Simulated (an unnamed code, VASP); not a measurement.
# TlBr in two plane-wave programs, part 2 of 2

One calculation is typed for both programs; each brings its own data sets and cutoff. How far apart do they land?  The cell comes out of the VASP series on this material, whose earlier steps may have relaxed, scaled or displaced it; both programs get it as it stands.

VASP 6.6.1 and the unnamed code.

So far. Step 2 (VASP: band structure, HSE06): The run ends at a pressure of 0.93 GPa.

## Step 3: unnamed code: band structure, HSE06

Level of this step: the unnamed code beside VASP: Kohn-Sham DFT, plane waves, HSE06 (unnamed code).

The unnamed code runs on its default PAW (the set named soft_2) files.

The same cell, functional, mesh and smearing now go to the unnamed code, which takes its cutoff from its data sets.

File input.yaml:

```yaml
crystal:
  lattice:
    - [3.98, 0.0, 0.0]
    - [0.0, 3.98, 0.0]
    - [0.0, 0.0, 3.98]
  atoms:
    - { symbol: Tl, position: [0.0, 0.0, 0.0] }
    - { symbol: Br, position: [0.5, 0.5, 0.5] }
hamiltonian:
  xc: { exchange: pbe, correlation: pbe, exx: { coeff: 0.25, omega: 0.2 } }
  pseudopotentials: { kind: paw }
kpoints:
  mp_grid: { grid: [4, 4, 4] }
  band_path:
    path:
      - [0.0, 0.0, 0.0]
      - [0.0, 0.28571, 0.0]
      - [0.0, 0.5, 0.0]
      - [0.28571, 0.5, 0.0]
      - [0.42857, 0.42857, 0.0]
      - [0.14286, 0.14286, 0.0]
      - [0.07143, 0.07143, 0.07143]
      - [0.35714, 0.35714, 0.35714]
      - [0.35714, 0.5, 0.35714]
      - [0.07143, 0.5, 0.07143]
      - [0.5, 0.5, 0.14286]
      - [0.5, 0.5, 0.5]
    npoints: 1
scf:
  occupations: { method: gaussian, width: 0.02 }
  n_extra_bands: 7
output:
  forces: true
  stress: true
  eigenvalues: true
```

Command:

```sh
dft run input.yaml --threads 4 --pin off --max-ram 9216MiB --backend cpu --events-out ev --progress --plain --runs-dir out
```

Numbers of over 12 decimals in the logs are rounded to 6 here.

The program printed:

```text
Warning: output.stress: scf.convergence.dr2_threshold = 1e-7 eV (the SCF's general default) is looser than the 2e-10 eV advised for a printed stress (1e-10 eV for each atom of the cell: 2). What an SCF threshold leaves in a stress goes as its square root, and in the free energy as the threshold itself, and one threshold admits the most on a small cell: [figures from the program's tests cut] Set scf.convergence.dr2_threshold to 2e-10 eV or tighter. The threshold is an SCF's pass mark: one that does not reach it within its budget of iterations ends unconverged, or closes short of it on a stop that the run arms, and scf.convergence.dr2_threshold's page says what that costs each kind of run
Warning: output.stress: scf.exx.energy_threshold = 1e-6 eV is looser than the 2e-8 eV advised for a stress under a hybrid functional (1e-8 eV for each atom of the cell: 2). Every SCF of the exchange loop can meet its threshold on dr2 while the loop round them stops early: no threshold on dr2 bounds what that leaves in the stress. Set scf.exx.energy_threshold to 2e-8 eV or tighter. The threshold is the loop's pass mark: a loop that does not reach it within its budget of cycles ends unconverged, and scf.exx.energy_threshold's page has the law
scf.n_extra_bands = 7 over 10 filled bands (N_el = 20.0): the run solves 17 bands
Engine: dft, aarch64-unknown-linux-gnu
Pseudopotentials: kind: paw
Pseudopotential: Tl, paw, valence charge 13, recommended cutoff 420 eV (normal), Tl.paw
Pseudopotential: Br, paw, valence charge 7, recommended cutoff 420 eV (normal), Br.paw
Functional definition: unnamed
  parameter a_1 = 0.25
  parameter omega_1 = 0.2/angstrom
  exchange = pbe_x + (-a_1)*pbe_x_sr(omega_1) + a_1*exact_x_sr(omega_1)
  correlation = pbe_c
Crystal: 2 atoms, lattice volume = 63.045 Å³
Basis set: ecut = 420 eV, 1237 PW (Γ), exchange–correlation on 54×54×54 points (8 copies of the dense FFT grid, shifted against one another)
Bands: 17, of which v1, the nominal top of the filled ones, is band 10 counted from 1 (9 counted from 0)
Symmetry: 48 space group operations
Space group: Pm-3m (ITA 221), of the structure as read, at distance tolerance 4.0e-5 Å
k-points: 10 of 64
Non-local potential: Tl, projectors of the file, l = 0: 2, l = 1: 2, l = 2: 2, l = 3: 1
Non-local potential: Br, projectors of the file, l = 0: 2, l = 1: 2, l = 2: 2
PAW form: soft (Blöchl's): semilocal exchange-correlation on the pseudo side does not see the compensation charge
PAW frozen core: Tl, regenerated for the run's functional, and the local potential with it (the file was generated under x = pbe(κ = 0.804, μ = 0.219515), c = pbe(β = 0.066725))
PAW frozen core: Br, regenerated for the run's functional, and the local potential with it (the file was generated under x = pbe(κ = 0.804, μ = 0.219515), c = pbe(β = 0.066725))
PAW one-centre angular grid: Tl, 590 points (default); XC on 64 Gauss nodes
PAW one-centre angular grid: Br, 110 points (default); XC on 64 Gauss nodes
Initial density: superposition of atomic densities (neutral atoms: chi_scale 0, normalization atom), corrected by the library's trained network
Initial wavefunctions: pseudopotential atomic-orbital guess
Functional: x = pbe(κ = 0.804, μ = 0.219515), c = pbe(β = 0.066725), warm-up for x = pbe(κ = 0.804, μ = 0.219515) + 0.25 (exact − pbe) at short range (hse, ω = 0.2 Å⁻¹), c = pbe(β = 0.066725)
SCF iter   1: F=—  HF=-14228.979651 eV  |F-HF|=—  |Δ(HF+E_count)|=         —  Δρ=1.28e-3  dr2=1.63e-3  ethr=1.77e-3  ⟨swp⟩=12.1  Hψ=877  notcnv=0
preconditioner: auto → none  [insulator: Δε(μ)=1.827 eV  Ē_g=15.567 eV  σ=0.020 eV  W_gap=1.00  n_scr=18 (ndim 8)  ℏωp=20.9 eV  f_vac=0.000  D(μ)=0.00/eV (n_scr^D=0)]
iter 2 solved again at ethr=5.45e-7 eV; its pass at ethr=8.17e-6 eV (dr2=1.09e-4 eV) is discarded
SCF iter   2: F=-14228.979328 eV  HF=-14228.979390 eV  |F-HF|=6.15e-5  |Δ(HF+E_count)|=   2.61e-4  Δρ=3.04e-4  dr2=1.09e-4  ethr=5.45e-7  ⟨swp⟩=2.6  Hψ=796  notcnv=0  defer=2
SCF 1 stopped early in 2 iterations: F = -14228.979328 eV  dr2 = 1.09e-4
  greatest PAW one-centre occupation: 0.967 electrons in one spin orbital (limit 2), on the Tl atom at site 0 (counted from 0), in its partial waves of l = 2
Initial density: handed on by an earlier stage of this run
Initial wavefunctions: those handed on with the density
Functional: x = pbe(κ = 0.804, μ = 0.219515) + 0.25 (exact − pbe) at short range (hse, ω = 0.2 Å⁻¹), c = pbe(β = 0.066725)
Exchange kernel: α = 0.2500, screened, ω = 0.2000 Å⁻¹, Wigner–Seitz truncation, v(0) = 1112.9936 eV·Å³, q-mesh 4×4×4, nearest image of the exchange supercell L = 15.92 Å, pair-density grid 20×20×20, without the augmentation charges, whose exchange is taken in its separable form by FFT convolution over the k-point mesh (sized by the pseudopotential files, 27×27×27 at the most), smooth part of the exact exchange by density-matrix convolution
Frozen-core exchange: fock
SCF iter   1: F=—  HF=-14234.385910 eV  |F-HF|=—  |Δ(HF+E_count)|=         —  Δρ=5.15e-3  dr2=1.98e-2  ethr=5.45e-6  ⟨swp⟩=6.1  Hψ=792  notcnv=0
preconditioner: auto → none  [insulator: Δε(μ)=2.602 eV  Ē_g=17.512 eV  σ=0.020 eV  W_gap=1.00  n_scr=18 (ndim 8)  ℏωp=20.9 eV  f_vac=0.000  D(μ)=0.00/eV (n_scr^D=0)]
SCF iter   2: F=—  HF=-14234.378868 eV  |F-HF|=—  |Δ(HF+E_count)|=   7.04e-3  Δρ=1.66e-3  dr2=1.69e-3  ethr=5.45e-6  ⟨swp⟩=3.2  Hψ=458  notcnv=0
SCF iter   3: F=—  HF=-14234.382808 eV  |F-HF|=—  |Δ(HF+E_count)|=   3.94e-3  Δρ=8.50e-4  dr2=5.15e-4  ethr=5.45e-6  ⟨swp⟩=3.1  Hψ=335  notcnv=0  defer=1
SCF iter   4: F=—  HF=-14234.382622 eV  |F-HF|=—  |Δ(HF+E_count)|=   1.86e-4  Δρ=1.51e-4  dr2=1.51e-5  ethr=2.44e-6  ⟨swp⟩=2.0  Hψ=276  notcnv=0
SCF iter   5: F=-14234.382639 eV  HF=-14234.382640 eV  |F-HF|=8.15e-7  |Δ(HF+E_count)|=   1.85e-5  Δρ=3.21e-5  dr2=1.63e-6  ethr=5.93e-8  ⟨swp⟩=3.5  Hψ=364  notcnv=0
SCF 2 stopped early in 5 iterations: F = -14234.382639 eV  dr2 = 1.63e-6
  greatest PAW one-centre occupation: 0.969 electrons in one spin orbital (limit 2), on the Tl atom at site 0 (counted from 0), in its partial waves of l = 2
hybrid outer 1: dexx = +4.726e-3 eV, tail = 1.30e-5 eV
Exchange kernel: α = 0.2500, screened, ω = 0.2000 Å⁻¹, Wigner–Seitz truncation, v(0) = 1112.9936 eV·Å³, q-mesh 4×4×4, nearest image of the exchange supercell L = 15.92 Å, pair-density grid 20×20×20, without the augmentation charges, whose exchange is taken in its separable form by FFT convolution over the k-point mesh (sized by the pseudopotential files, 27×27×27 at the most), smooth part of the exact exchange by density-matrix convolution
Frozen-core exchange: fock
SCF iter   1: F=—  HF=-14234.382723 eV  |F-HF|=—  |Δ(HF+E_count)|=         —  Δρ=4.91e-5  dr2=1.07e-6  ethr=3.26e-7  ⟨swp⟩=5.4  Hψ=504  notcnv=0
preconditioner: auto → none  [insulator: Δε(μ)=2.562 eV  Ē_g=17.467 eV  σ=0.020 eV  W_gap=1.00  n_scr=18 (ndim 8)  ℏωp=20.9 eV  f_vac=0.000  D(μ)=0.00/eV (n_scr^D=0)]
SCF iter   2: F=—  HF=-14234.382723 eV  |F-HF|=—  |Δ(HF+E_count)|=   4.25e-7  Δρ=1.76e-5  dr2=1.07e-7  ethr=4.67e-9  ⟨swp⟩=3.0  Hψ=335  notcnv=0
SCF iter   3: F=—  HF=-14234.382723 eV  |F-HF|=—  |Δ(HF+E_count)|=   1.85e-7  Δρ=5.85e-6  dr2=1.45e-8  ethr=3.79e-10  ⟨swp⟩=3.5  Hψ=345  notcnv=0  defer=2
SCF iter   4: F=-14234.382723 eV  HF=-14234.382723 eV  |F-HF|=3.69e-10  |Δ(HF+E_count)|=   3.67e-9  Δρ=1.05e-6  dr2=6.96e-10  ethr=5.92e-11  ⟨swp⟩=3.5  Hψ=415  notcnv=0  defer=2
SCF 3 converged in 4 iterations: F = -14234.382723 eV  dr2 = 6.96e-10
  Residual-converged pass: ⟨swp⟩=3.1  Hψ=309  notcnv=0  max |occ|·‖R‖ = 2.4e-6 eV (tolerance 2.4e-6 eV)  dr2=7.04e-10  dr2_onsite=4.68e-11  max |Δocc| = 0.0e0
hybrid outer 2: dexx = +2.618e-7 eV, tail = 4.80e-9 eV, Δε = 3.71e-3 eV (about 7.02e-5 eV left of the loop's levels)
NSCF: frozen V_eff on 12 k-points
hybrid SCF converged: 2 outer / 9 inner (+2 warm-up), last move |dexx| = 2.62e-7 eV, tail = 4.80e-9 eV
Stability not checked: this state was not tested for a lower state beside it, because the functional holds exact exchange (a hybrid, or Hartree-Fock), whose exchange loop this test does not read (fock_operator; see scf.lower_state_search)
Free energy (F): -14234.382723 eV
Frozen-core exchange: fock
Harris-Foulkes:  -14234.382723 eV  (|F-HF|=3.69e-10)
Internal energy: -14234.382723 eV  (E = F + TS)
E sigma→0 (E₀):  -14234.382723 eV
Fermi energy:    5.939798 eV
--- Per-component energies (eV) ---
  E_band       = -70.331830
  E_kinetic    = 465.925729
  E_local      = -1222.878414  (includes V_loc(G=0)·N_el)
  E_nonlocal   = 387.009460
  E_hartree    = 428.852373
  E_xc         = -391.851876
  E_vxc        = -196.467867  (∫ρ·V_xc dr)
  E_exx        = -41.343536  (= α·E_x^exact, valence–valence)
  E_paw        = -12477.288388  (= ΣΔE_a)
  E_vpaw       = -278.938100  (= ΣTr[D̂ρ^β])
  E_aug_tail   = 0.000033  (compensation charges beyond the density's cutoff)
  E_ewald      = -1382.950630
  E_core_change = 0.142526  (= ΣΔE_core)
  E_smearing   = -0.000000  (= −TS)
  E_closure    = -0.000000  (closes the sum)
  Σ components = -14234.382723   (vs F -14234.382723, Δ=0.00e0)
--- Forces (eV/Å), atoms counted from 1 ---
  atom   1  Tl    -0.00000000     0.00000000     0.00000000
  atom   2  Br     0.00000000     0.00000000     0.00000000
  max |Σ_I F_I| component: 1.45e-30 eV/Å
--- Stress (GPa, compression-positive) ---
        1.026167       0.000000       0.000000
        0.000000       1.026167       0.000000
        0.000000       0.000000       1.026167
  P = ⅓ Tr σ = 1.0262 GPa (10.262 kbar)
--- Band table (eV; the first three rows and the last of 10) ---
  k-point 0: bands = [... 6 lower, -0.1728, 3.0442, 3.0442, 3.0442, 12.4955, 12.4955, 12.9636, 12.9636, ... 3 higher]
  k-point 1: bands = [... 6 lower, -0.7993, 3.2935, 3.2935, 3.6105, 9.5565, 12.1395, 12.1395, 12.8944, ... 3 higher]
  k-point 2: bands = [... 6 lower, -1.3619, 3.5699, 3.5699, 4.6585, 7.2211, 11.3525, 11.3525, 13.5567, ... 3 higher]
  k-point 9: bands = [... 6 lower, 1.9204, 2.3446, 2.3446, 2.3446, 7.4879, 7.4879, 7.4879, 18.6546, ... 3 higher]
```

Wall time 18 s (4 threads of Arm Neoverse V2, shared host); peak memory 0.85 GiB.

The column dr2 measures how far the density is from self-consistency, as an energy; F and HF (Harris–Foulkes) agree once it is small.

## Step 4: Comparison

Known differences besides the PAW data sets themselves: exact exchange at q = 0 is treated differently, which shows on coarse meshes; VASP keeps PBE cores, the unnamed code makes them for the functional; the cutoff is 420 eV in the unnamed code and 400 eV in VASP; VASP takes a coarser grid for exact exchange (PRECFOCK = Fast). Total energies have different zeros and are not compared.

Compared:

| quantity | unnamed code | VASP | difference |
| --- | --- | --- | --- |
| pressure (GPa) | 1.03 | 0.93 | +0.09 |
| gap over the path points (eV) | 2.563 | 2.569 | -0.006 |

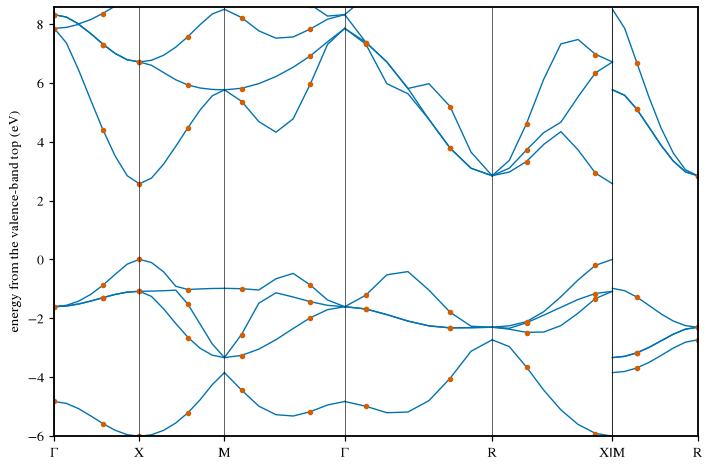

Bands from VASP (lines) and levels from the unnamed code (dots). Dots without a line are higher empty bands that the VASP plot leaves out.

Levels at points of the path, from each program's valence-band top (eV; 4 filled, then empty):

```csv
k (reciprocal lattice),unnamed code,VASP
0.000 0.000 0.000,-4.83 -1.61 -1.61 -1.61 7.84 7.84 8.30,-4.83 -1.61 -1.61 -1.61 7.85 7.85 8.32
0.000 0.286 0.000,-5.59 -1.31 -1.31 -0.88 4.41 7.30 7.30,-5.58 -1.30 -1.30 -0.88 4.41 7.32 7.32
0.000 0.500 0.000,-6.02 -1.09 -1.09 0.00 2.56 6.69 6.69,-6.01 -1.08 -1.08 0.00 2.57 6.71 6.71
0.286 0.500 0.000,-5.22 -2.66 -1.53 -1.03 4.47 5.92 7.56,-5.21 -2.65 -1.53 -1.02 4.48 5.93 7.58
0.429 0.429 0.000,-4.45 -3.27 -2.56 -1.00 5.36 5.80 8.20,-4.45 -3.27 -2.55 -1.00 5.37 5.82 8.22
0.143 0.143 0.000,-5.18 -1.99 -1.44 -0.88 5.96 6.91 7.82,-5.18 -1.98 -1.44 -0.88 5.96 6.92 7.83
0.071 0.071 0.071,-4.99 -1.69 -1.69 -1.22 7.31 7.37 7.37,-4.99 -1.69 -1.69 -1.22 7.32 7.38 7.38
0.357 0.357 0.357,-4.05 -2.33 -2.33 -1.80 3.77 3.77 5.19,-4.05 -2.33 -2.33 -1.79 3.79 3.79 5.20
0.357 0.500 0.357,-3.67 -2.49 -2.16 -2.12 3.31 3.71 4.60,-3.66 -2.48 -2.16 -2.12 3.33 3.72 4.62
0.071 0.500 0.071,-5.92 -1.34 -1.17 -0.21 2.93 6.32 6.96,-5.91 -1.34 -1.16 -0.21 2.94 6.33 6.98
```

Among the levels compared (up to four filled and three empty ones at each point), filled levels agree within 8 meV and empty ones within 16 meV. The unnamed code's pressure holds a Pulay correction of 0.05 GPa; VASP's holds none.

## Step 5: Outcome

```yaml
difference_in_gap_over_the_path_points_band_structure_hse06: -0.0062 eV
```

What this shows: The difference in gap over the path points is -0.0062 eV (band structure, HSE06), within the 0.08 eV picked in this series as the mark of a large difference. Differences of this kind measure data sets and numerical settings, not the functional's error against experiment.

[Lines on the potential files, build, host, timing and source positions are cut from VASP's logs without a mark.]

[Logs are printed without paths, hosts, clocks, repeated set-up lines and the standing remarks that a program may print on its own settings, such as how far it seeks lower states.]

[Hosts, paths, dates, database ids (printed as entryN), source tags and the programs' standing remarks are cut or masked in the printed files.]
